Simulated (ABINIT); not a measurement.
# Bands of TlBr along high-symmetry lines

TlBr, orthorhombic, space group Cmcm (No. 63); a = 4.420 Å, b = 12.445 Å and c = 4.972 Å. The plot shows bands computed with LDA in ABINIT (a plane-wave cutoff of 925 eV). Dots are the computed points. Zero is the top of the valence band.

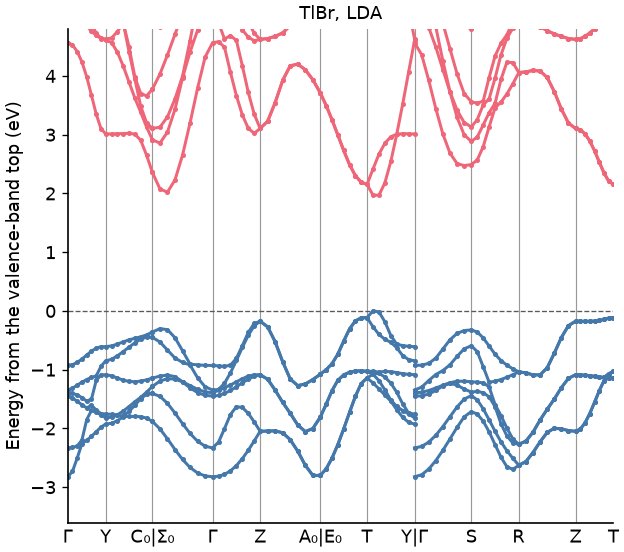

On the lines shown, the highest filled state is between T and Y (about 13 % of the way from T), the lowest empty one between T and Y (about 25 % of the way from T). The gap is 1.97 eV, only 3 meV less than the smallest vertical one. The top valence bands (6 of them) reach down to −2.8 eV. LDA as a rule gives too small a gap, so the measured one is probably larger. The run leaves out spin–orbit coupling, which for Tl splits and shifts bands noticeably. TlBr normally takes another structure (Pm3̄m).

| point | highest filled (eV) | lowest empty (eV) | difference (eV) |
| --- | --- | --- | --- |
| Γ | −0.93 | 4.56 | 5.50 |
| Y | −0.61 | 3.01 | 3.62 |
| C₀ | −0.36 | 2.36 | 2.72 |
| Σ₀ | −0.36 | 2.36 | 2.72 |
| Z | −0.18 | 3.10 | 3.28 |
| A₀ | −1.08 | 3.71 | 4.79 |
| E₀ | −1.08 | 3.71 | 4.79 |
| T | −0.11 | 2.15 | 2.27 |
| S | −0.32 | 2.49 | 2.81 |

Measured cost of this study's runs, whether or not they are used above (ABINIT, LDA, TlBr, 4 atoms, cutoff 34 Ha), all on 4 MPI ranks of Intel Xeon 6975P-C (Granite Rapids), shared host:

| run | k-mesh | wall time |
| --- | --- | --- |
| SCF | 6×6×4 | 2.4 min |
| bands | – | 2.2 min |

Each time is that of one step. Some steps read the files of earlier runs, which need not all be listed here.
